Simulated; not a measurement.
## Charge state +5 of W_Na in Na2WO4 (Fd-3m)

One charge state (+5) of a antisite in Na2WO4 (Fd-3m), run in a cell of 56 host atoms with 1 Na taken out and 1 W put in.

Main program and level: unnamed code; plane-wave PAW DFT, PBEsol; relaxation and single points of a defect supercell at fixed charge in a uniform background.

### 1. The starting structure

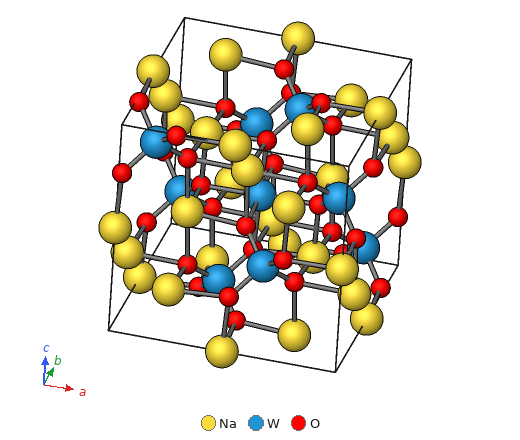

Start, viewed from a free direction; sodium yellow, tungsten blue, oxygen red. Some periodic images of atoms are drawn too.

The cell holds 56 atoms: 15 Na, 9 W and 32 O. Cell: a = 9.109 Å, b = 9.109 Å, c = 9.109 Å, α = 90.0°, β = 90.0°, γ = 90.0°. It derives from Na2WO4 (space group Fd-3m). Nearest the centre at fractional (0.875, 0.375, 0.625): W11 at 0.00 Å, O39 at 2.39 Å, O47 at 2.39 Å, O28 at 2.39 Å, O43 at 2.39 Å, O55 at 2.39 Å, O29 at 2.39 Å, Na3 at 3.22 Å. The cell carries charge +5.

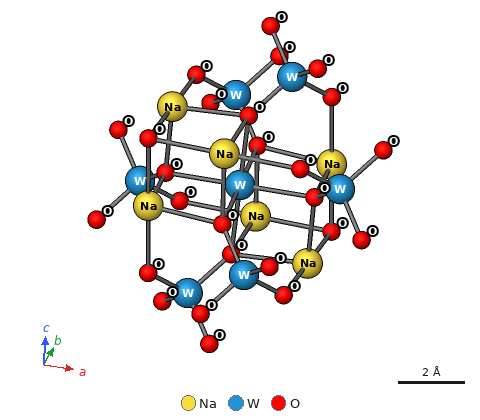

The atoms within 5 Å of the centre.

The host's dielectric constants go in as inputs: 2.87 for the electrons alone, 6.09 with the ions, from a response run on this crystal (DFPT, PBEsol) at that run's own cell.

The cell's shortest repeat is 9.1 Å.

The run is spin-polarised, with the moment locked to 2 μB.

### 2. Relaxing the atoms, PBEsol

Random displacements of about 0.05 Å break the site symmetry at the start, so that the relaxation can reach a distorted minimum if there is one. Forces are taken at one point at (¼, ¼, ¼). The cell holds 5 electrons fewer than the neutral one, with a uniform background that keeps it neutral on the whole. The moment is locked at 2 μB to get this spin state; other moments, where tried, are runs of their own.

qp5_M2.relax/input.yaml

```yaml
crystal:
  lattice:
    - [9.1091061, 0.0, 0.0]
    - [0.0, 9.1091061, 0.0]
    - [0.0, 0.0, 9.1091061]
  atoms:
    - { symbol: Na, position: [0.125, 0.375, 0.375] }
    - { symbol: Na, position: [0.125, 0.875, 0.875] }
    - { symbol: Na, position: [0.625, 0.375, 0.875] }
    - { symbol: Na, position: [0.625, 0.875, 0.375] }
    - { symbol: Na, position: [0.375, 0.125, 0.375] }
    - { symbol: Na, position: [0.375, 0.625, 0.875] }
    - { symbol: Na, position: [0.875, 0.125, 0.875] }
    - { symbol: Na, position: [0.875, 0.625, 0.375] }
    - { symbol: Na, position: [0.375, 0.375, 0.125] }
    - { symbol: Na, position: [0.375, 0.875, 0.625] }
    - { symbol: W, position: [0.875, 0.375, 0.625] }
    - { symbol: Na, position: [0.875, 0.875, 0.125] }
    - { symbol: Na, position: [0.125, 0.125, 0.125] }
    - { symbol: Na, position: [0.125, 0.625, 0.625] }
    - { symbol: Na, position: [0.625, 0.125, 0.625] }
    - { symbol: Na, position: [0.625, 0.625, 0.125] }
    - { symbol: W, position: [0.25, 0.25, 0.75] }
    - { symbol: W, position: [0.25, 0.75, 0.25] }
    - { symbol: W, position: [0.75, 0.25, 0.25] }
    - { symbol: W, position: [0.75, 0.75, 0.75] }
    - { symbol: W, position: [0.0, 0.0, 0.5] }
    - { symbol: W, position: [0.0, 0.5, 0.0] }
    - { symbol: W, position: [0.5, 0.0, 0.0] }
    - { symbol: W, position: [0.5, 0.5, 0.5] }
    - { symbol: O, position: [0.36328797, 0.13671203, 0.63671203] }
    - { symbol: O, position: [0.36328797, 0.63671203, 0.13671203] }
    - { symbol: O, position: [0.86328797, 0.13671203, 0.13671203] }
    - { symbol: O, position: [0.86328797, 0.63671203, 0.63671203] }
    - { symbol: O, position: [0.13671203, 0.36328797, 0.63671203] }
    - { symbol: O, position: [0.13671203, 0.86328797, 0.13671203] }
    - { symbol: O, position: [0.63671203, 0.36328797, 0.13671203] }
    - { symbol: O, position: [0.63671203, 0.86328797, 0.63671203] }
    - { symbol: O, position: [0.13671203, 0.13671203, 0.86328797] }
    - { symbol: O, position: [0.13671203, 0.63671203, 0.36328797] }
    - { symbol: O, position: [0.63671203, 0.13671203, 0.36328797] }
    - { symbol: O, position: [0.63671203, 0.63671203, 0.86328797] }
    - { symbol: O, position: [0.36328797, 0.36328797, 0.86328797] }
    - { symbol: O, position: [0.36328797, 0.86328797, 0.36328797] }
    - { symbol: O, position: [0.86328797, 0.36328797, 0.36328797] }
    - { symbol: O, position: [0.86328797, 0.86328797, 0.86328797] }
    - { symbol: O, position: [0.38671203, 0.11328797, 0.11328797] }
    - { symbol: O, position: [0.38671203, 0.61328797, 0.61328797] }
    - { symbol: O, position: [0.88671203, 0.11328797, 0.61328797] }
    - { symbol: O, position: [0.88671203, 0.61328797, 0.11328797] }
    - { symbol: O, position: [0.11328797, 0.38671203, 0.11328797] }
    - { symbol: O, position: [0.11328797, 0.88671203, 0.61328797] }
    - { symbol: O, position: [0.61328797, 0.38671203, 0.61328797] }
    - { symbol: O, position: [0.61328797, 0.88671203, 0.11328797] }
    - { symbol: O, position: [0.11328797, 0.11328797, 0.38671203] }
    - { symbol: O, position: [0.11328797, 0.61328797, 0.88671203] }
    - { symbol: O, position: [0.61328797, 0.11328797, 0.88671203] }
    - { symbol: O, position: [0.61328797, 0.61328797, 0.38671203] }
    - { symbol: O, position: [0.38671203, 0.38671203, 0.38671203] }
    - { symbol: O, position: [0.38671203, 0.88671203, 0.88671203] }
    - { symbol: O, position: [0.88671203, 0.38671203, 0.88671203] }
    - { symbol: O, position: [0.88671203, 0.88671203, 0.38671203] }
  host:
    repeats: [1, 1, 1]
    atoms:
      - { symbol: Na, position: [0.125, 0.375, 0.375] }
      - { symbol: Na, position: [0.125, 0.875, 0.875] }
      # ... 54 more atoms of the perfect host
total_charge: 5
basis:
  ecutwfc: 420
  xc_grid: 2
hamiltonian:
  xc: pbesol
kpoints:
  mp_grid: { grid: [1, 1, 1], shift: [0.25, 0.25, 0.25] }
magnetization:
  spin_polarized: true
  initial_magnetization: 2
  spin_locking: { lock_magnetization: hard }
scf:
  occupations: { method: fixed }
  max_iter: 60
output:
  forces: true
  charged_corrections:
    epsilon: 2.87
    static_epsilon: 6.09
    defect_position: [0.875, 0.375, 0.625]
relax:
  f_tol: 0.02
  max_steps: 80
  random_displacement: { amplitude: 0.05, seed: 45 }
checkpoint:
  write: "../qp5_M2.relax.run"
  compress: false
  write_wavefunctions: true
  write_every: 100000
```

Run with:

```
$ dft run input.yaml --threads 4 --pin off --max-ram 7536MiB --backend cpu --events-out ev --progress --plain --runs-dir out
```

Numbers of over 12 decimals in the logs are rounded to 6 here.

The log of the run:

```text
[... repeated set-up lines and file paths are left out, and long positions are rounded to six places ...]
Engine: dft, aarch64-unknown-linux-gnu
Pseudopotentials: kind: paw
Pseudopotential: Na, paw, valence charge 9, recommended cutoff 420 eV (normal), Na.paw
Pseudopotential: W, paw, valence charge 14, recommended cutoff 420 eV (normal), W.paw
Pseudopotential: O, paw, valence charge 6, recommended cutoff 420 eV (normal), O.paw
Functional definition: PBEsol
  exchange = pbesol_x
  correlation = pbesol_c
Crystal: 56 atoms, lattice volume = 755.835 Å³
Basis set: ecut = 420 eV, 14771 PW (Γ), exchange–correlation on 128×128×128 points (8 copies of the dense FFT grid, shifted against one another)
Bands: 281, of which v1, the nominal top of the filled ones, is band 224 counted from 1 (223 counted from 0)
Symmetry: 1 space group operations
k-points: 1
Non-local potential: Na, projectors of the file, l = 0: 3, l = 1: 2, l = 2: 1
Non-local potential: W, projectors of the file, l = 0: 3, l = 1: 2, l = 2: 2, l = 3: 1
Non-local potential: O, projectors of the file, l = 0: 2, l = 1: 2, l = 2: 1
PAW form: soft (Blöchl's): semilocal exchange-correlation on the pseudo side does not see the compensation charge
PAW frozen core: Na, regenerated for the run's functional, and the local potential with it (the file was generated under x = pbe(κ = 0.804, μ = 0.219515), c = pbe(β = 0.066725))
PAW frozen core: W, regenerated for the run's functional, and the local potential with it (the file was generated under x = pbe(κ = 0.804, μ = 0.219515), c = pbe(β = 0.066725))
PAW frozen core: O, regenerated for the run's functional, and the local potential with it (the file was generated under x = pbe(κ = 0.804, μ = 0.219515), c = pbe(β = 0.066725))
PAW one-centre angular grid: Na, 110 points (default); XC on 64 Gauss nodes
PAW one-centre angular grid: W, 590 points (default); XC on 64 Gauss nodes
PAW one-centre angular grid: O, 110 points (default); XC on 64 Gauss nodes
Initial density: superposition of atomic densities (chi_scale 0.1, normalization cell, long waves kept (reshape's long-wave potential 0.33 eV rms))
Starting moments: Σ|m| = 2 μB on 56 of 56 sites
Initial wavefunctions: pseudopotential atomic-orbital guess
Functional: x = pbesol(κ = 0.804, μ = 0.123457), c = pbesol(β = 0.046)
SCF iter   1: F=—  HF=-132522.908308 eV  |F-HF|=—  |Δ(HF+E_count)|=         —  Δρ=6.99e-2 (↑6.45e-2 ↓6.99e-2)  dr2=2.34e2  dr2_m=5.72e-1  M=2.000 μB ∫|m|=2.099 μB  β_m=0.30  ethr=3.10e-3  ⟨swp⟩=4.0  Hψ=1518  notcnv=0  defer=108
preconditioner: auto → Resta (q_TF=auto, 2.501 Å⁻¹)  ε∞=3.8  [insulator: Δε(μ)=0.110 eV  Ē_g=12.834 eV  n_scr=202 (ndim 8)  ℏωp=21.6 eV  f_vac=0.000  ε∞_Penn≈3.8]
spin=Collinear: Resta preconditioning applied to the charge; magnetization (m = ρ↑ − ρ↓) channel mixes plain (no charge-response kernel on spin).
SCF iter   2: F=—  HF=-132477.211715 eV  |F-HF|=—  |Δ(HF+E_count)|=    4.57e1  Δρ=3.91e-2 (↑3.47e-2 ↓3.91e-2)  dr2=6.26e1  dr2_m=4.02e-1  M=2.000 μB ∫|m|=2.109 μB  β_m=0.41  ethr=3.10e-3  ⟨swp⟩=3.0  Hψ=1043  notcnv=0  defer=108
SCF iter   3: F=—  HF=-132463.036415 eV  |F-HF|=—  |Δ(HF+E_count)|=    1.42e1  Δρ=4.91e-2 (↑3.93e-2 ↓4.91e-2)  dr2=1.48e2  dr2_m=6.59e-1  M=2.000 μB ∫|m|=2.230 μB  β_m=0.50  ethr=3.10e-3  ⟨swp⟩=2.0  Hψ=1040  notcnv=0  defer=108  recentre
SCF iter   4: F=—  HF=-132466.523448 eV  |F-HF|=—  |Δ(HF+E_count)|=    3.49e0  Δρ=2.90e-2 (↑2.42e-2 ↓2.90e-2)  dr2=4.79e1  dr2_m=2.38e-1  M=2.000 μB ∫|m|=2.179 μB  β_m=0.45  ethr=3.10e-3  ⟨swp⟩=3.0  Hψ=1049  notcnv=0  defer=108
SCF iter   5: F=—  HF=-132460.187766 eV  |F-HF|=—  |Δ(HF+E_count)|=    6.34e0  Δρ=2.56e-2 (↑1.51e-2 ↓2.56e-2)  dr2=2.66e1  dr2_m=5.10e-1  M=2.000 μB ∫|m|=2.304 μB  β_m=0.49  ethr=3.10e-3  ⟨swp⟩=2.0  Hψ=862  notcnv=0  defer=108
SCF iter   6: F=—  HF=-132458.472973 eV  |F-HF|=—  |Δ(HF+E_count)|=    1.71e0  Δρ=2.21e-2 (↑1.24e-2 ↓2.21e-2)  dr2=1.95e1  dr2_m=3.33e-1  M=2.000 μB ∫|m|=2.364 μB  β_m=0.43  ethr=3.10e-3  ⟨swp⟩=2.0  Hψ=604  notcnv=0  defer=108
SCF iter   7: F=—  HF=-132456.448211 eV  |F-HF|=—  |Δ(HF+E_count)|=    2.02e0  Δρ=1.26e-2 (↑7.85e-3 ↓1.26e-2)  dr2=7.59e0  dr2_m=1.08e-1  M=2.000 μB ∫|m|=2.353 μB  β_m=0.46  ethr=3.10e-3  ⟨swp⟩=2.0  Hψ=609  notcnv=0  defer=108
SCF iter   8: F=—  HF=-132455.781645 eV  |F-HF|=—  |Δ(HF+E_count)|=   6.67e-1  Δρ=1.14e-2 (↑5.64e-3 ↓1.14e-2)  dr2=4.29e0  dr2_m=1.35e-1  M=2.000 μB ∫|m|=2.399 μB  β_m=0.46  ethr=1.69e-3  ⟨swp⟩=2.0  Hψ=532  notcnv=0  defer=110
SCF iter   9: F=—  HF=-132455.334223 eV  |F-HF|=—  |Δ(HF+E_count)|=   4.47e-1  Δρ=8.39e-3 (↑3.86e-3 ↓8.39e-3)  dr2=2.71e0  dr2_m=7.92e-2  M=2.000 μB ∫|m|=2.392 μB  β_m=0.50  ethr=9.58e-4  ⟨swp⟩=2.0  Hψ=537  notcnv=0  defer=104
SCF iter  10: F=—  HF=-132455.138580 eV  |F-HF|=—  |Δ(HF+E_count)|=   1.96e-1  Δρ=1.36e-2 (↑3.21e-3 ↓1.36e-2)  dr2=2.72e0  dr2_m=2.64e-1  M=2.000 μB ∫|m|=2.513 μB  β_m=0.38  ethr=6.05e-4  ⟨swp⟩=2.0  Hψ=535  notcnv=0  defer=109
SCF iter  11: F=—  HF=-132456.806463 eV  |F-HF|=—  |Δ(HF+E_count)|=    1.67e0  Δρ=3.93e-2 (↑3.28e-2 ↓3.93e-2)  dr2=9.94e1  dr2_m=4.76e-1  M=2.000 μB ∫|m|=2.454 μB  β_m=0.26  ethr=6.05e-4  ⟨swp⟩=2.0  Hψ=633  notcnv=0  defer=109  recentre
SCF iter  12: F=—  HF=-132455.171769 eV  |F-HF|=—  |Δ(HF+E_count)|=    1.63e0  Δρ=8.24e-3 (↑2.98e-3 ↓8.24e-3)  dr2=1.49e0  dr2_m=1.03e-1  M=2.000 μB ∫|m|=2.509 μB  β_m=0.23  ethr=6.05e-4  ⟨swp⟩=2.0  Hψ=620  notcnv=0  defer=110
SCF iter  13: F=—  HF=-132455.101716 eV  |F-HF|=—  |Δ(HF+E_count)|=   7.01e-2  Δρ=1.31e-2 (↑4.57e-3 ↓1.31e-2)  dr2=2.42e0  dr2_m=3.00e-1  M=2.000 μB ∫|m|=2.748 μB  β_m=0.25  ethr=3.33e-4  ⟨swp⟩=2.0  Hψ=547  notcnv=0  defer=105
SCF iter  14: F=—  HF=-132455.088354 eV  |F-HF|=—  |Δ(HF+E_count)|=   1.34e-2  Δρ=1.27e-2 (↑1.27e-2 ↓1.03e-2)  dr2=4.38e0  dr2_m=2.54e-1  M=2.000 μB ∫|m|=2.879 μB  β_m=0.15  ethr=3.33e-4  ⟨swp⟩=2.0  Hψ=461  notcnv=0  defer=103
SCF iter  15: F=—  HF=-132455.194870 eV  |F-HF|=—  |Δ(HF+E_count)|=   1.07e-1  Δρ=2.35e-2 (↑2.35e-2 ↓8.04e-3)  dr2=1.32e1  dr2_m=9.11e-1  M=2.000 μB ∫|m|=4.601 μB  β_m=0.04  ethr=3.33e-4  ⟨swp⟩=2.0  Hψ=464  notcnv=0  defer=107  recentre
SCF iter  16: F=—  HF=-132455.083310 eV  |F-HF|=—  |Δ(HF+E_count)|=   1.12e-1  Δρ=8.26e-3 (↑8.26e-3 ↓4.29e-3)  dr2=8.06e-1  dr2_m=1.98e-1  M=2.000 μB ∫|m|=3.460 μB  β_m=0.18  ethr=3.33e-4  ⟨swp⟩=1.5  Hψ=530  notcnv=0  defer=103
SCF iter  17: F=—  HF=-132455.565977 eV  |F-HF|=—  |Δ(HF+E_count)|=   4.83e-1  Δρ=2.87e-2 (↑2.87e-2 ↓1.74e-2)  dr2=2.72e1  dr2_m=9.44e-1  M=2.000 μB ∫|m|=4.464 μB  β_m=0.17  ethr=1.80e-4  ⟨swp⟩=2.0  Hψ=464  notcnv=0  defer=110  recentre
[...]
SCF iter   6: F=—  HF=-132465.119758 eV  |F-HF|=—  |Δ(HF+E_count)|=   6.52e-5  Δρ=7.02e-5 (↑3.10e-5 ↓7.02e-5)  dr2=5.11e-5  dr2_m=6.40e-6  M=2.000 μB ∫|m|=2.255 μB  β_m=0.15  ethr=6.44e-8  ⟨swp⟩=1.0  Hψ=456  notcnv=0  defer=106
SCF iter   7: F=—  HF=-132465.121612 eV  |F-HF|=—  |Δ(HF+E_count)|=   1.85e-3  Δρ=2.87e-5 (↑2.45e-5 ↓2.87e-5)  dr2=1.24e-5  dr2_m=4.57e-7  M=2.000 μB ∫|m|=2.255 μB  β_m=0.24  ethr=1.14e-8  ⟨swp⟩=1.0  Hψ=456  notcnv=0  defer=106
SCF iter   8: F=—  HF=-132465.121613 eV  |F-HF|=—  |Δ(HF+E_count)|=   1.02e-6  Δρ=4.75e-5 (↑1.70e-5 ↓4.75e-5)  dr2=2.07e-5  dr2_m=3.50e-6  M=2.000 μB ∫|m|=2.255 μB  β_m=0.26  ethr=2.78e-9  ⟨swp⟩=2.0  Hψ=458  notcnv=0  defer=106
SCF iter   9: F=—  HF=-132465.121613 eV  |F-HF|=—  |Δ(HF+E_count)|=   5.65e-7  Δρ=2.12e-5 (↑1.01e-5 ↓2.12e-5)  dr2=4.85e-6  dr2_m=6.16e-7  M=2.000 μB ∫|m|=2.255 μB  β_m=0.28  ethr=2.78e-9  ⟨swp⟩=2.0  Hψ=494  notcnv=0  defer=106
SCF iter  10: F=—  HF=-132465.121614 eV  |F-HF|=—  |Δ(HF+E_count)|=   5.64e-7  Δρ=9.13e-6 (↑4.22e-6 ↓9.13e-6)  dr2=9.13e-7  dr2_m=1.59e-7  M=2.000 μB ∫|m|=2.255 μB  β_m=0.34  ethr=1.08e-9  ⟨swp⟩=1.5  Hψ=466  notcnv=0  defer=106
SCF iter  11: F=—  HF=-132465.121614 eV  |F-HF|=—  |Δ(HF+E_count)|=   1.50e-7  Δρ=5.58e-6 (↑2.48e-6 ↓5.58e-6)  dr2=3.49e-7  dr2_m=5.79e-8  M=2.000 μB ∫|m|=2.255 μB  β_m=0.41  ethr=2.04e-10  ⟨swp⟩=1.5  Hψ=534  notcnv=0  defer=106
SCF iter  12: F=—  HF=-132465.121614 eV  |F-HF|=—  |Δ(HF+E_count)|=   6.99e-8  Δρ=7.20e-6 (↑1.49e-6 ↓7.20e-6)  dr2=5.81e-7  dr2_m=8.38e-8  M=2.000 μB ∫|m|=2.255 μB  β_m=0.35  ethr=7.79e-11  ⟨swp⟩=2.0  Hψ=631  notcnv=0  defer=106
SCF iter  13: F=—  HF=-132465.121614 eV  |F-HF|=—  |Δ(HF+E_count)|=   7.22e-9  Δρ=4.85e-6 (↑1.10e-6 ↓4.85e-6)  dr2=2.58e-7  dr2_m=3.47e-8  M=2.000 μB ∫|m|=2.255 μB  β_m=0.29  ethr=7.79e-11  ⟨swp⟩=2.0  Hψ=525  notcnv=0  defer=106
SCF iter  14: F=—  HF=-132465.121614 eV  |F-HF|=—  |Δ(HF+E_count)|=  6.11e-10  Δρ=3.63e-6 (↑7.57e-7 ↓3.63e-6)  dr2=1.35e-7  dr2_m=2.03e-8  M=2.000 μB ∫|m|=2.255 μB  β_m=0.23  ethr=5.76e-11  ⟨swp⟩=2.0  Hψ=467  notcnv=0  defer=106
iter 15 did not close the SCF: its close was put off for a magnetic moment that had not settled (scf_convergence_deferred on its scf_iter line)
SCF iter  15: F=-132465.121614 eV  HF=-132465.121614 eV  |F-HF|=1.02e-8  |Δ(HF+E_count)|=  6.40e-10  Δρ=1.40e-6 (↑5.63e-7 ↓1.40e-6)  dr2=2.10e-8  dr2_m=2.59e-9  M=2.000 μB ∫|m|=2.255 μB  β_m=0.22  ethr=2.23e-11  ⟨swp⟩=2.0  Hψ=1000  notcnv=0
SCF iter  16: F=-132465.121614 eV  HF=-132465.121614 eV  |F-HF|=6.40e-10  |Δ(HF+E_count)|=  4.37e-10  Δρ=8.77e-7 (↑4.02e-7 ↓8.77e-7)  dr2=7.99e-9  dr2_m=1.29e-9  M=2.000 μB ∫|m|=2.255 μB  ethr=4.68e-12  ⟨swp⟩=1.0  Hψ=1037  notcnv=0
SCF 8 converged in 16 iterations: F = -132465.121614 eV  dr2 = 7.99e-9
relax step   8: F+E_penalty+E_count = -132465.12161419 eV  Δ(F+E_penalty+E_count) = -5.758e-4 eV  max|allowed force component| = 1.005e-2 eV/Å  Δτ_max = 0.0074 Å  (16 SCF iters, accepted)
NSCF: frozen V_eff on 1 k-points
the band table was solved once a step of the walk had ended and its energy, with any forces and stress, was formed, with the checks that follow a solve (2195 applications of the Hamiltonian). They found nothing against the state; [...]
SCF converged after 16 iterations
Stability checked in part: among states of this total moment the steps that led to this state did not find it unstable. No probe was made; neither looks for a lower state of another moment (fixed_total_moment; see scf.lower_state_search)
Magnetization: 2.0000 μB (225.0000 up, 223.0000 down)
Absolute magnetization: 2.2611 μB (∫|ρ↑−ρ↓|, with the PAW one-centre terms)
Spin contamination: 0.0048 ħ² per cell (⟨S²⟩ above its minimum at these occupations)
Per-site moments (μB) at R_I (Å): [(0.000212359, 0.954588), (0.000412145, 0.976252), (0.000208293, 0.954349), [... 53 left out ...]
Free energy (F): -132465.121614 eV
Harris-Foulkes:  -132465.121614 eV  (|F-HF|=6.40e-10)
Internal energy: -132465.121614 eV  (E = F + TS)
E sigma→0 (E₀):  -132465.121614 eV
Fermi energy:    5.913445 (↑ 7.102958, ↓ 4.698451) eV
--- Per-component energies (eV) ---
  E_band       = -5847.039838
  E_kinetic    = 11343.587920
  E_local      = -40405.945673  (includes V_loc(G=0)·N_el)
  E_nonlocal   = 3295.547480
  E_hartree    = 14281.829496
  E_xc         = -5227.399004
  E_vxc        = -5793.612872  (∫ρ·V_xc dr)
  E_paw        = -84585.228237  (= ΣΔE_a)
  E_vpaw       = -2850.351805  (= ΣTr[D̂ρ^β])
  E_aug_tail   = 0.076795  (compensation charges beyond the density's cutoff)
  E_ewald      = -31171.536140
  E_core_change = 3.945749  (= ΣΔE_core)
  E_smearing   = -0.000000  (= −TS)
  E_closure    = 0.000000  (closes the sum)
  E_deformation_potential = 72.872739  (in the stress; not in F)
  Σ components = -132465.121614   (vs F -132465.121614, Δ=0.00e0)
--- Forces (eV/Å), atoms counted from 1 ---
  atom   1  Na    -0.00144665     0.00114679     0.00146116
  atom   2  Na     0.00051484    -0.00023424    -0.00003096
  atom   3  Na     0.00096906    -0.00056763    -0.00080519
  [... 4 atoms left out ...]
  atom   8  Na     0.00198828    -0.00141489     0.00029332
  [... 2 atoms left out ...]
  atom  11  W      0.00008773    -0.00175533     0.00045980
  [... 3 atoms left out ...]
  atom  15  Na     0.00061004     0.00049872     0.00032370
  [... 12 atoms left out ...]
  atom  28  O     -0.00258775     0.00274949    -0.00179462
  atom  29  O     -0.00116118     0.00062596     0.00012367
  [... 9 atoms left out ...]
  atom  39  O     -0.00377964     0.00028273    -0.00284202
  [... 3 atoms left out ...]
  atom  43  O      0.00203421    -0.00084035     0.00227832
  [... 3 atoms left out ...]
  atom  47  O      0.00241574    -0.00053266     0.00111574
  [... 7 atoms left out ...]
  atom  55  O      0.00217125    -0.00055363     0.00120851
  [... 1 atom left out ...]
  max |Σ_I F_I| component: 1.58e-5 eV/Å
--- Charged-cell corrections in eV (Makov–Payne, q = +5.000 e, ε = 6.090) ---
  F (periodic)     = -132465.121614  (uncorrected; the corrections below are reported, never added to it)
  E_corr1          = +9.206056  (monopole, q²α_M/2εL)
  F Makov-Payne    = -132455.915558  (F + E_corr1; no measured alignment; for a localised charge, not one spread in a band: unchecked)
  no potential alignment in this run, which stands beside a crystal: run the host's input off dft write-host-input, and read the two finished runs by dft place-levels (neither reads a slab, a wire or a sheet, whose cell leaves a vacuum)
--- Band table (eV) ---
  k-point 0 ↑: bands = ["-69.3810", "-68.4039", "-68.4036", "-68.3858", [... 273 left out ...] "14.0994", "14.1045", "14.1650", "14.5686"]
  k-point 0 ↓: bands = ["-69.0423", "-68.3977", "-68.3974", "-68.3799", [... 273 left out ...] "14.1175", "14.1502", "14.2018", "14.6126"]
--- Relaxed structure (8 steps of the walk, 8 accepted, 0 SCFs on fresh bases) ---
  F+E_penalty+E_count = -132465.12161419 eV   max|allowed force component| = 1.005e-2 eV/Å
  atoms:
    - { symbol: Na, position: [0.135930, 0.381098, 0.364212] }
    - { symbol: Na, position: [0.128395, 0.874036, 0.877907] }
    - { symbol: Na, position: [0.614359, 0.367071, 0.885672] }
    [... 4 atoms left out ...]
    - { symbol: Na, position: [0.883150, 0.635269, 0.363670] }
    [... 2 atoms left out ...]
    - { symbol: W, position: [0.875139, 0.374067, 0.624971] }
    [... 3 atoms left out ...]
    - { symbol: Na, position: [0.614214, 0.113160, 0.632320] }
    [... 12 atoms left out ...]
    - { symbol: O, position: [0.866791, 0.591855, 0.633172] }
    - { symbol: O, position: [0.093469, 0.365632, 0.633526] }
    [... 9 atoms left out ...]
    - { symbol: O, position: [0.867049, 0.365776, 0.406958] }
    [... 3 atoms left out ...]
    - { symbol: O, position: [0.883475, 0.156258, 0.616798] }
    [... 3 atoms left out ...]
    - { symbol: O, position: [0.656799, 0.382444, 0.616392] }
    [... 7 atoms left out ...]
    - { symbol: O, position: [0.883238, 0.382355, 0.843008] }
    [... 1 atom left out ...]
```

Elapsed: 4.6 min, on 4 threads of Arm Neoverse V2, shared host; peak memory 2.5 GiB.

[end of part 1 of 2]

[Logs are printed without paths, hosts, clocks, repeated set-up lines and the standing remarks that a program may print on its own settings, such as how far it seeks lower states.]

[Hosts, paths, dates, database ids (printed as entryN), source tags and the programs' standing remarks are cut or masked in the printed files.]

[A defect's name tells the site on which it was built; relaxed atoms can leave that site.]

[For some hosts the program warned that the k-mesh of the response run may be too coarse for force constants and the static dielectric constant; such warnings are not shown here.]
